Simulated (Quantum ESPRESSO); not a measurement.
# How the atoms sit in ScS

ScS (space group Fm3̄m, No. 225), a = 5.091 Å. Cell and atoms were relaxed with PBEsol with D3(BJ) dispersion in Quantum ESPRESSO.

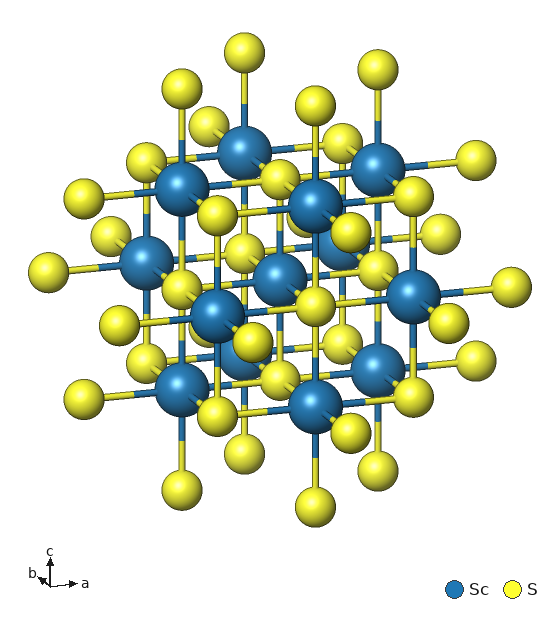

Atoms beyond the cell are drawn where they complete the neighbours of those inside.

Each Sc has six S neighbours, 2.55 Å away, at the corners of a regular octahedron. The ScS₆ octahedra share edges and corners with one another. Each S is bound to six Sc. The bonds link all atoms into one three-dimensional net.

With 4 formula units in a cell of 132.0 Å³ the density is 3.88 g/cm³.

The run (Quantum ESPRESSO's pw.x, cell relaxation, PBEsol+D3(BJ), ScS, 2 atoms, k-mesh 10×10×10, cutoff 612.3 eV) took 13 s on 8 MPI ranks of Arm Neoverse V2, shared host.

[This study's Quantum ESPRESSO runs used version 7.5.]
